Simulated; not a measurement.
**Mg_i (void) in LiF (Fm-3m), charge +1**

One charge state (+1) of a interstitial in LiF (Fm-3m), run in a cell of 54 host atoms with 1 Mg put in.

Method: plane-wave PAW DFT, PBEsol; relaxation and single points of a defect supercell at fixed charge in a uniform background.

### Step 1. The starting structure

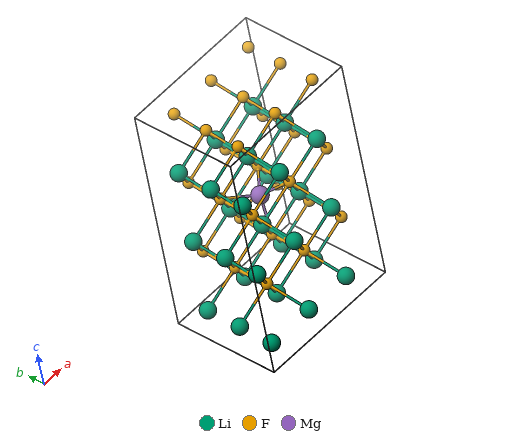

Start, viewed slightly off an axis; lithium teal, fluorine orange, magnesium purple. Bonds to atoms that aren't drawn are left out.

The cell holds 55 atoms: 27 Li, 27 F and 1 Mg. Cell: a = 8.499 Å, b = 8.499 Å, c = 8.499 Å, α = 60.0°, β = 60.0°, γ = 60.0°. It derives from LiF (space group Fm-3m). Nearest the centre at fractional (0.083, 0.750, 0.750): Mg55 at 0.00 Å, Li17 at 1.73 Å, F54 at 1.73 Å, F16 at 1.73 Å, F12 at 1.73 Å, Li5 at 1.73 Å, Li13 at 1.73 Å, Li35 at 1.73 Å. The cell carries charge +1.

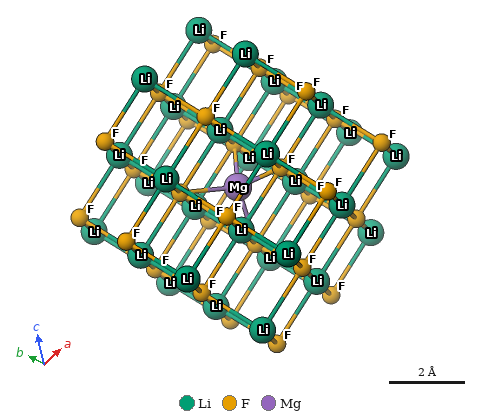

The atoms within 5 Å of the centre.

The host's dielectric constants go in as inputs: 2.09 for the electrons alone, 9.46 with the ions, from a response run on this crystal (DFPT, PBEsol) at that run's own cell.

The cell's shortest repeat is 8.5 Å.

The total moment is held at 1 μB.

### Step 2. Relaxing the atoms, PBEsol

Each atom starts 0.05 Å or so off its site in a random direction: a symmetric start keeps its symmetry, and would miss off-centre moves and Jahn–Teller distortions. Forces are taken at one point at (¼, ¼, ¼). The cell holds 1 electron fewer than the neutral one, with a uniform background that keeps it neutral on the whole. The electron count is odd, so at least one spin is unpaired; this run locks the moment at 1 μB.

qp1_M1.relax/input.yaml reads:

```yaml
crystal:
  lattice:
    - [0.0, 6.00988155, 6.00988155]
    - [6.00988155, 0.0, 6.00988155]
    - [6.00988155, 6.00988155, 0.0]
  atoms:
    - { symbol: Li, position: [0.0, 0.0, 0.0] }
    - { symbol: F, position: [0.16666667, 0.16666667, 0.16666667] }
    - { symbol: Li, position: [0.0, 0.0, 0.33333333] }
    - { symbol: F, position: [0.16666667, 0.16666667, 0.5] }
    - { symbol: Li, position: [0.0, 0.0, 0.66666667] }
    - { symbol: F, position: [0.16666667, 0.16666667, 0.83333333] }
    - { symbol: Li, position: [0.0, 0.33333333, 0.0] }
    - { symbol: F, position: [0.16666667, 0.5, 0.16666667] }
    - { symbol: Li, position: [0.0, 0.33333333, 0.33333333] }
    - { symbol: F, position: [0.16666667, 0.5, 0.5] }
    - { symbol: Li, position: [0.0, 0.33333333, 0.66666667] }
    - { symbol: F, position: [0.16666667, 0.5, 0.83333333] }
    - { symbol: Li, position: [0.0, 0.66666667, 0.0] }
    - { symbol: F, position: [0.16666667, 0.83333333, 0.16666667] }
    - { symbol: Li, position: [0.0, 0.66666667, 0.33333333] }
    - { symbol: F, position: [0.16666667, 0.83333333, 0.5] }
    - { symbol: Li, position: [0.0, 0.66666667, 0.66666667] }
    - { symbol: F, position: [0.16666667, 0.83333333, 0.83333333] }
    - { symbol: Li, position: [0.33333333, 0.0, 0.0] }
    - { symbol: F, position: [0.5, 0.16666667, 0.16666667] }
    - { symbol: Li, position: [0.33333333, 0.0, 0.33333333] }
    - { symbol: F, position: [0.5, 0.16666667, 0.5] }
    - { symbol: Li, position: [0.33333333, 0.0, 0.66666667] }
    - { symbol: F, position: [0.5, 0.16666667, 0.83333333] }
    - { symbol: Li, position: [0.33333333, 0.33333333, 0.0] }
    - { symbol: F, position: [0.5, 0.5, 0.16666667] }
    - { symbol: Li, position: [0.33333333, 0.33333333, 0.33333333] }
    - { symbol: F, position: [0.5, 0.5, 0.5] }
    - { symbol: Li, position: [0.33333333, 0.33333333, 0.66666667] }
    - { symbol: F, position: [0.5, 0.5, 0.83333333] }
    - { symbol: Li, position: [0.33333333, 0.66666667, 0.0] }
    - { symbol: F, position: [0.5, 0.83333333, 0.16666667] }
    - { symbol: Li, position: [0.33333333, 0.66666667, 0.33333333] }
    - { symbol: F, position: [0.5, 0.83333333, 0.5] }
    - { symbol: Li, position: [0.33333333, 0.66666667, 0.66666667] }
    - { symbol: F, position: [0.5, 0.83333333, 0.83333333] }
    - { symbol: Li, position: [0.66666667, 0.0, 0.0] }
    - { symbol: F, position: [0.83333333, 0.16666667, 0.16666667] }
    - { symbol: Li, position: [0.66666667, 0.0, 0.33333333] }
    - { symbol: F, position: [0.83333333, 0.16666667, 0.5] }
    - { symbol: Li, position: [0.66666667, 0.0, 0.66666667] }
    - { symbol: F, position: [0.83333333, 0.16666667, 0.83333333] }
    - { symbol: Li, position: [0.66666667, 0.33333333, 0.0] }
    - { symbol: F, position: [0.83333333, 0.5, 0.16666667] }
    - { symbol: Li, position: [0.66666667, 0.33333333, 0.33333333] }
    - { symbol: F, position: [0.83333333, 0.5, 0.5] }
    - { symbol: Li, position: [0.66666667, 0.33333333, 0.66666667] }
    - { symbol: F, position: [0.83333333, 0.5, 0.83333333] }
    - { symbol: Li, position: [0.66666667, 0.66666667, 0.0] }
    - { symbol: F, position: [0.83333333, 0.83333333, 0.16666667] }
    - { symbol: Li, position: [0.66666667, 0.66666667, 0.33333333] }
    - { symbol: F, position: [0.83333333, 0.83333333, 0.5] }
    - { symbol: Li, position: [0.66666667, 0.66666667, 0.66666667] }
    - { symbol: F, position: [0.83333333, 0.83333333, 0.83333333] }
    - { symbol: Mg, position: [0.083333, 0.75, 0.75] }
  host:
    repeats: [3, 3, 3]
    atoms:
      - { symbol: Li, position: [0.0, 0.0, 0.0] }
      - { symbol: F, position: [0.5, 0.5, 0.5] }
total_charge: 1
basis:
  ecutwfc: 420
  xc_grid: 2
hamiltonian:
  xc: pbesol
  pseudopotentials: { kind: paw, paw: { folder: soft_1 }, xc_functional: pbe }
kpoints:
  mp_grid: { grid: [1, 1, 1], shift: [0.25, 0.25, 0.25] }
magnetization:
  spin_polarized: true
  initial_magnetization: 1
  spin_locking: { lock_magnetization: hard }
scf:
  occupations: { method: fixed }
  max_iter: 60
output:
  forces: true
  charged_corrections:
    epsilon: 2.09
    static_epsilon: 9.46
    defect_position: [0.083333, 0.75, 0.75]
relax:
  f_tol: 0.02
  max_steps: 80
  random_displacement: { amplitude: 0.05, seed: 1392 }
checkpoint:
  write: "../qp1_M1.relax.run"
  compress: false
  write_wavefunctions: true
  write_every: 100000
```

Command:

```console
$ dft run input.yaml --threads 4 --pin off --max-ram 7536MiB --backend cpu --events-out ev --progress --plain --runs-dir out
```

Numbers of over 12 decimals in the logs are rounded to 6 here.

The log of the run:

```text
[... repeated set-up lines and file paths are left out, and long positions are rounded to six places ...]
Engine: dft, aarch64-unknown-linux-gnu
Pseudopotentials: kind: paw
Pseudopotential: Li, paw, valence charge 3, recommended cutoff 420 eV (normal), soft_1/Li.paw
Pseudopotential: F, paw, valence charge 7, recommended cutoff 420 eV (normal), soft_1/F.paw
Pseudopotential: Mg, paw, valence charge 10, recommended cutoff 420 eV (normal), soft_1/Mg.paw
Functional definition: PBEsol
  exchange = pbesol_x
  correlation = pbesol_c
Crystal: 55 atoms, lattice volume = 434.138 Å³
Basis set: ecut = 420 eV, 8441 PW (Γ), exchange–correlation on 120×120×120 points (8 copies of the dense FFT grid, shifted against one another)
Bands: 195, of which v1, the nominal top of the filled ones, is band 140 counted from 1 (139 counted from 0)
Symmetry: 1 space group operations
k-points: 1
Non-local potential: Li, projectors of the file, l = 0: 3, l = 1: 2, l = 2: 1
Non-local potential: F, projectors of the file, l = 0: 2, l = 1: 2, l = 2: 1
Non-local potential: Mg, projectors of the file, l = 0: 3, l = 1: 2, l = 2: 1
PAW form: soft (Blöchl's): semilocal exchange-correlation on the pseudo side does not see the compensation charge
PAW frozen core: F, regenerated for the run's functional, and the local potential with it (the file was generated under x = pbe(κ = 0.804, μ = 0.219515), c = pbe(β = 0.066725))
PAW frozen core: Mg, regenerated for the run's functional, and the local potential with it (the file was generated under x = pbe(κ = 0.804, μ = 0.219515), c = pbe(β = 0.066725))
PAW one-centre angular grid: Li, 110 points (default); XC on 64 Gauss nodes
PAW one-centre angular grid: F, 110 points (default); XC on 64 Gauss nodes
PAW one-centre angular grid: Mg, 110 points (default); XC on 64 Gauss nodes
Initial density: superposition of atomic densities (chi_scale 0.1, normalization cell, long waves kept (reshape's long-wave potential 0.60 eV rms))
Starting moments: Σ|m| = 1 μB on 55 of 55 sites
Initial wavefunctions: pseudopotential atomic-orbital guess
Functional: x = pbesol(κ = 0.804, μ = 0.123457), c = pbesol(β = 0.046)
SCF iter   1: F=—  HF=-29085.108754 eV  |F-HF|=—  |Δ(HF+E_count)|=         —  Δρ=4.11e-2 (↑4.11e-2 ↓4.11e-2)  dr2=2.83e1  dr2_m=1.64e-1  M=1.000 μB ∫|m|=1.023 μB  β_m=0.30  ethr=3.10e-3  ⟨swp⟩=5.0  Hψ=1556  notcnv=0  defer=105
preconditioner: auto → Resta (q_TF=auto, 2.534 Å⁻¹)  ε∞=2.9  [insulator: Δε(μ)=2.236 eV  Ē_g=18.614 eV  n_scr=112 (ndim 8)  ℏωp=25.8 eV  f_vac=0.000  ε∞_Penn≈2.9]
spin=Collinear: Resta preconditioning applied to the charge; magnetization (m = ρ↑ − ρ↓) channel mixes plain (no charge-response kernel on spin).
SCF iter   2: F=—  HF=-29081.905054 eV  |F-HF|=—  |Δ(HF+E_count)|=    3.20e0  Δρ=2.71e-2 (↑2.65e-2 ↓2.71e-2)  dr2=1.19e1  dr2_m=5.98e-2  M=1.000 μB ∫|m|=1.017 μB  β_m=0.54  ethr=3.10e-3  ⟨swp⟩=3.0  Hψ=700  notcnv=0  defer=104
SCF iter   3: F=—  HF=-29081.118338 eV  |F-HF|=—  |Δ(HF+E_count)|=   7.87e-1  Δρ=7.34e-3 (↑7.12e-3 ↓7.34e-3)  dr2=6.42e-1  dr2_m=7.67e-3  M=1.000 μB ∫|m|=1.031 μB  β_m=0.57  ethr=3.10e-3  ⟨swp⟩=3.0  Hψ=706  notcnv=0  defer=103
SCF iter   4: F=—  HF=-29081.139410 eV  |F-HF|=—  |Δ(HF+E_count)|=   2.11e-2  Δρ=2.24e-3 (↑2.24e-3 ↓2.17e-3)  dr2=5.15e-2  dr2_m=4.32e-3  M=1.000 μB ∫|m|=1.042 μB  β_m=0.71  ethr=2.30e-4  ⟨swp⟩=2.0  Hψ=689  notcnv=0  defer=107
SCF iter   5: F=—  HF=-29081.166044 eV  |F-HF|=—  |Δ(HF+E_count)|=   2.66e-2  Δρ=5.22e-4 (↑5.22e-4 ↓5.14e-4)  dr2=3.39e-3  dr2_m=8.45e-5  M=1.000 μB ∫|m|=1.050 μB  β_m=0.77  ethr=1.85e-5  ⟨swp⟩=3.0  Hψ=638  notcnv=0  defer=107
SCF iter   6: F=—  HF=-29081.167864 eV  |F-HF|=—  |Δ(HF+E_count)|=   1.82e-3  Δρ=3.14e-4 (↑3.14e-4 ↓2.92e-4)  dr2=8.50e-4  dr2_m=9.17e-6  M=1.000 μB ∫|m|=1.052 μB  β_m=0.71  ethr=1.22e-6  ⟨swp⟩=2.0  Hψ=622  notcnv=0  defer=107
SCF iter   7: F=—  HF=-29081.167853 eV  |F-HF|=—  |Δ(HF+E_count)|=   1.15e-5  Δρ=5.85e-5 (↑5.85e-5 ↓5.48e-5)  dr2=3.31e-5  dr2_m=3.01e-6  M=1.000 μB ∫|m|=1.053 μB  β_m=0.83  ethr=3.05e-7  ⟨swp⟩=2.0  Hψ=509  notcnv=0  defer=107
SCF iter   8: F=—  HF=-29081.167881 eV  |F-HF|=—  |Δ(HF+E_count)|=   2.76e-5  Δρ=1.65e-5 (↑1.65e-5 ↓1.56e-5)  dr2=2.69e-6  dr2_m=1.71e-7  M=1.000 μB ∫|m|=1.053 μB  β_m=0.83  ethr=3.58e-9  ⟨swp⟩=4.0  Hψ=1104  notcnv=0
SCF iter   9: F=-29081.167881 eV  HF=-29081.167882 eV  |F-HF|=5.31e-7  |Δ(HF+E_count)|=   1.01e-6  Δρ=8.05e-6 (↑7.97e-6 ↓8.05e-6)  dr2=7.09e-7  dr2_m=7.40e-9  M=1.000 μB ∫|m|=1.053 μB  ethr=9.65e-10  ⟨swp⟩=3.0  Hψ=954  notcnv=0
SCF 1 converged in 9 iterations: F = -29081.167881 eV  dr2 = 7.09e-7
  greatest PAW one-centre occupation: 1.002 electrons in one spin orbital (limit 2), on the Mg atom at site 54 (counted from 0), in its partial waves of l = 1
relax step   1: F+E_penalty+E_count = -29081.16788104 eV  Δ(F+E_penalty+E_count) = +0.000e0 eV  max|allowed force component| = 4.461e0 eV/Å  Δτ_max = 0.0000 Å  (9 SCF iters, dr2 threshold 1.00e-5 eV, accepted)
[... the SCF cycles and remarks between the steps are left out from here to the last step ...]
relax step   2: F+E_penalty+E_count = -29083.88154356 eV  Δ(F+E_penalty+E_count) = -2.714e0 eV  max|allowed force component| = 3.560e0 eV/Å  Δτ_max = 0.0878 Å  (5 SCF iters, dr2 threshold 1.00e-4 eV, accepted)
relax step   3: F+E_penalty+E_count = -29087.25482125 eV  Δ(F+E_penalty+E_count) = -3.373e0 eV  max|allowed force component| = 1.993e0 eV/Å  Δτ_max = 0.2000 Å  (6 SCF iters, dr2 threshold 1.00e-4 eV, accepted)
relax step   4: F+E_penalty+E_count = -29088.97156629 eV  Δ(F+E_penalty+E_count) = -1.717e0 eV  max|allowed force component| = 7.472e-1 eV/Å  Δτ_max = 0.1964 Å  (7 SCF iters, dr2 threshold 1.00e-4 eV, accepted)
relax step   5: F+E_penalty+E_count = -29089.50591190 eV  Δ(F+E_penalty+E_count) = -5.343e-1 eV  max|allowed force component| = 4.818e-1 eV/Å  Δτ_max = 0.2000 Å  (7 SCF iters, dr2 threshold 7.85e-5 eV, accepted)
relax step   6: F+E_penalty+E_count = -29089.70428092 eV  Δ(F+E_penalty+E_count) = -1.984e-1 eV  max|allowed force component| = 4.157e-1 eV/Å  Δτ_max = 0.2000 Å  (7 SCF iters, dr2 threshold 3.26e-5 eV, accepted)
relax step   7: F+E_penalty+E_count = -29089.82503525 eV  Δ(F+E_penalty+E_count) = -1.208e-1 eV  max|allowed force component| = 2.323e-1 eV/Å  Δτ_max = 0.2000 Å  (7 SCF iters, dr2 threshold 7.18e-5 eV, accepted)
relax step   8: F+E_penalty+E_count = -29089.91006928 eV  Δ(F+E_penalty+E_count) = -8.503e-2 eV  max|allowed force component| = 2.367e-1 eV/Å  Δτ_max = 0.1490 Å  (7 SCF iters, dr2 threshold 1.69e-5 eV, accepted)
[...]
relax step  27: F+E_penalty+E_count = -29090.24248949 eV  Δ(F+E_penalty+E_count) = +4.973e-3 eV  max|allowed force component| = 1.739e-1 eV/Å  Δτ_max = 0.0967 Å  (8 SCF iters, rejected (line search))
relax step  28: F+E_penalty+E_count = -29090.25009545 eV  Δ(F+E_penalty+E_count) = -2.632e-3 eV  max|allowed force component| = 3.002e-2 eV/Å  Δτ_max = 0.0471 Å  (8 SCF iters, accepted)
relax step  29: F+E_penalty+E_count = -29090.25099717 eV  Δ(F+E_penalty+E_count) = -9.017e-4 eV  max|allowed force component| = 3.568e-2 eV/Å  Δτ_max = 0.0484 Å  (8 SCF iters, accepted)
relax step  30: F+E_penalty+E_count = -29090.25031759 eV  Δ(F+E_penalty+E_count) = +6.796e-4 eV  max|allowed force component| = 6.060e-2 eV/Å  Δτ_max = 0.0810 Å  (7 SCF iters, dr2 threshold 1.27e-6 eV, rejected (line search))
relax step  31: F+E_penalty+E_count = -29090.25232888 eV  Δ(F+E_penalty+E_count) = -1.332e-3 eV  max|allowed force component| = 2.396e-2 eV/Å  Δτ_max = 0.0389 Å  (8 SCF iters, accepted)
SCF iter   1: F=—  HF=-29090.250288 eV  |F-HF|=—  |Δ(HF+E_count)|=         —  Δρ=6.74e-4 (↑6.48e-4 ↓6.74e-4)  dr2=3.21e-3  dr2_m=7.76e-5  M=1.000 μB ∫|m|=1.027 μB  β_m=0.30  ethr=1.61e-5  ⟨swp⟩=5.0  Hψ=672  notcnv=0  defer=107
SCF iter   2: F=—  HF=-29090.251024 eV  |F-HF|=—  |Δ(HF+E_count)|=   7.36e-4  Δρ=4.85e-4 (↑4.63e-4 ↓4.85e-4)  dr2=1.73e-3  dr2_m=3.96e-5  M=1.000 μB ∫|m|=1.027 μB  β_m=0.65  ethr=1.15e-6  ⟨swp⟩=1.5  Hψ=409  notcnv=0  defer=107
SCF iter   3: F=—  HF=-29090.251840 eV  |F-HF|=—  |Δ(HF+E_count)|=   8.17e-4  Δρ=6.97e-5 (↑6.09e-5 ↓6.97e-5)  dr2=4.88e-5  dr2_m=6.68e-7  M=1.000 μB ∫|m|=1.027 μB  β_m=0.59  ethr=6.21e-7  ⟨swp⟩=2.0  Hψ=578  notcnv=0  defer=107
SCF iter   4: F=—  HF=-29090.252419 eV  |F-HF|=—  |Δ(HF+E_count)|=   5.78e-4  Δρ=2.40e-5 (↑2.40e-5 ↓2.36e-5)  dr2=4.51e-6  dr2_m=5.05e-7  M=1.000 μB ∫|m|=1.027 μB  β_m=0.80  ethr=1.75e-8  ⟨swp⟩=2.0  Hψ=544  notcnv=0  defer=93
SCF iter   5: F=—  HF=-29090.252423 eV  |F-HF|=—  |Δ(HF+E_count)|=   3.76e-6  Δρ=4.58e-6 (↑4.58e-6 ↓4.35e-6)  dr2=2.99e-7  dr2_m=7.54e-9  M=1.000 μB ∫|m|=1.027 μB  β_m=0.89  ethr=1.62e-9  ⟨swp⟩=2.0  Hψ=574  notcnv=0  defer=94
iter 6 did not close the SCF: its close was put off for a magnetic moment that had not settled (scf_convergence_deferred on its scf_iter line)
SCF iter   6: F=-29090.252423 eV  HF=-29090.252423 eV  |F-HF|=6.67e-8  |Δ(HF+E_count)|=   8.29e-8  Δρ=2.90e-6 (↑2.89e-6 ↓2.90e-6)  dr2=8.65e-8  dr2_m=3.60e-10  M=1.000 μB ∫|m|=1.027 μB  β_m=0.79  ethr=3.58e-11  ⟨swp⟩=3.5  Hψ=957  notcnv=0
SCF iter   7: F=-29090.252423 eV  HF=-29090.252423 eV  |F-HF|=3.21e-9  |Δ(HF+E_count)|=   1.93e-8  Δρ=9.51e-7 (↑8.88e-7 ↓9.51e-7)  dr2=9.21e-9  dr2_m=2.48e-10  M=1.000 μB ∫|m|=1.027 μB  ethr=3.10e-11  ⟨swp⟩=2.0  Hψ=918  notcnv=0
SCF 32 converged in 7 iterations: F = -29090.252423 eV  dr2 = 9.21e-9
relax step  32: F+E_penalty+E_count = -29090.25242274 eV  Δ(F+E_penalty+E_count) = -9.386e-5 eV  max|allowed force component| = 1.038e-2 eV/Å  Δτ_max = 0.0233 Å  (7 SCF iters, accepted)
NSCF: frozen V_eff on 1 k-points
the band table was solved once a step of the walk had ended and its energy, with any forces and stress, was formed, with the checks that follow a solve (1839 applications of the Hamiltonian). They found nothing against the state; [...]
SCF converged after 7 iterations
Stability checked in part: among states of this total moment the steps that led to this state did not find it unstable. No probe was made; neither looks for a lower state of another moment (fixed_total_moment; see scf.lower_state_search)
Magnetization: 1.0000 μB (140.0000 up, 139.0000 down)
Absolute magnetization: 1.0279 μB (∫|ρ↑−ρ↓|, with the PAW one-centre terms)
Spin contamination: 0.0013 ħ² per cell (⟨S²⟩ above its minimum at these occupations)
Per-site moments (μB) at R_I (Å): [(0.00064872, 0.813450), (-8.012930812370426e-5, 0.795391), (0.00122585, 0.792318), [... 52 left out ...]
Free energy (F): -29090.252423 eV
Harris-Foulkes:  -29090.252423 eV  (|F-HF|=3.21e-9)
Internal energy: -29090.252423 eV  (E = F + TS)
E sigma→0 (E₀):  -29090.252423 eV
Fermi energy:    8.914784 (↑ 8.914784, ↓ 1.406160) eV
--- Per-component energies (eV) ---
  E_band       = -3400.122378
  E_kinetic    = 5905.525949
  E_local      = -19157.051176  (includes V_loc(G=0)·N_el)
  E_nonlocal   = 2037.686018
  E_hartree    = 6648.610740
  E_xc         = -2342.332851
  E_vxc        = -3026.407487  (∫ρ·V_xc dr)
  E_paw        = -6255.739627  (= ΣΔE_a)
  E_vpaw       = -2457.122082  (= ΣTr[D̂ρ^β])
  E_aug_tail   = 0.025736  (compensation charges beyond the density's cutoff)
  E_ewald      = -15928.182024
  E_core_change = 1.204814  (= ΣΔE_core)
  E_smearing   = -0.000000  (= −TS)
  E_closure    = -0.000000  (closes the sum)
  E_deformation_potential = 16.341665  (in the stress; not in F)
  Σ components = -29090.252423   (vs F -29090.252423, Δ=0.00e0)
--- Forces (eV/Å), atoms counted from 1 ---
  atom   1  Li    -0.00188633    -0.00062202    -0.00111008
  atom   2  F      0.00110925    -0.00061914     0.00116800
  [... 2 atoms left out ...]
  atom   5  Li     0.00007401     0.00203070     0.00026877
  [... 6 atoms left out ...]
  atom  12  F      0.00283998     0.00002053    -0.00676860
  atom  13  Li     0.00048485    -0.00017905    -0.00058000
  [... 2 atoms left out ...]
  atom  16  F      0.00393947    -0.00549727     0.00258026
  atom  17  Li    -0.00076429     0.00198581    -0.00087967
  atom  18  F      0.00459663    -0.00177405    -0.00101462
  [... 16 atoms left out ...]
  atom  35  Li     0.00034234     0.00355341    -0.00132758
  [... 12 atoms left out ...]
  atom  48  F     -0.00046139    -0.00076523    -0.00102361
  [... 5 atoms left out ...]
  atom  54  F     -0.00080158    -0.00146741     0.00103465
  atom  55  Mg    -0.00874573     0.00901993     0.00155661
  max |Σ_I F_I| component: 5.81e-6 eV/Å
--- Charged-cell corrections in eV (Makov–Payne, q = +1.000 e, ε = 9.460) ---
  F (periodic)     = -29090.252423  (uncorrected; the corrections below are reported, never added to it)
  E_corr1          = +0.290309  (monopole, q²α_M/2εL)
  F Makov-Payne    = -29089.962113  (F + E_corr1; no measured alignment; for a localised charge, not one spread in a band: unchecked)
  no potential alignment in this run, which stands beside a crystal: run the host's input off dft write-host-input, and read the two finished runs by dft place-levels (neither reads a slab, a wire or a sheet, whose cell leaves a vacuum)
--- Band table (eV) ---
  k-point 0 ↑: bands = ["-68.9851", "-39.2705", "-38.8493", "-38.8333", [... 187 left out ...] "18.7022", "18.8212", "19.0419", "19.2107"]
  k-point 0 ↓: bands = ["-68.9461", "-39.2172", "-38.8454", "-38.8273", [... 187 left out ...] "18.7817", "18.9057", "19.1917", "19.3695"]
--- Relaxed structure (32 steps of the walk, 28 accepted, 0 SCFs on fresh bases) ---
  F+E_penalty+E_count = -29090.25242274 eV   max|allowed force component| = 1.038e-2 eV/Å
  atoms:
    - { symbol: Li, position: [-0.013911, 0.005023, 0.006690] }
    - { symbol: F, position: [0.152335, 0.173035, 0.169194] }
    [... 2 atoms left out ...]
    - { symbol: Li, position: [-0.017927, 0.013093, 0.668146] }
    [... 6 atoms left out ...]
    - { symbol: F, position: [0.154619, 0.506329, 0.837055] }
    - { symbol: Li, position: [-0.009963, 0.667716, 0.007090] }
    [... 2 atoms left out ...]
    - { symbol: F, position: [0.125860, 0.847090, 0.512126] }
    - { symbol: Li, position: [-0.017706, 0.669247, 0.668021] }
    - { symbol: F, position: [0.154203, 0.834782, 0.837491] }
    [... 16 atoms left out ...]
    - { symbol: Li, position: [0.625304, 0.583115, 0.542384] }
    [... 12 atoms left out ...]
    - { symbol: F, position: [0.823110, 0.503436, 0.838382] }
    [... 5 atoms left out ...]
    - { symbol: F, position: [0.820265, 0.835572, 0.840898] }
    - { symbol: Mg, position: [0.302721, 0.684875, 0.660810] }
```

The job ended after 3.1 min (4 threads of Arm Neoverse V2, shared host; peak memory 1.3 GiB).

(Continued in part 2 of 2.)

[Logs are printed without paths, hosts, clocks, repeated set-up lines and the standing remarks that a program may print on its own settings, such as how far it seeks lower states.]

[Hosts, paths, dates, database ids (printed as entryN), source tags and the programs' standing remarks are cut or masked in the printed files.]

[A defect's name tells the site on which it was built; relaxed atoms can leave that site.]

[For some hosts the program warned that the k-mesh of the response run may be too coarse for force constants and the static dielectric constant; such warnings are not shown here.]
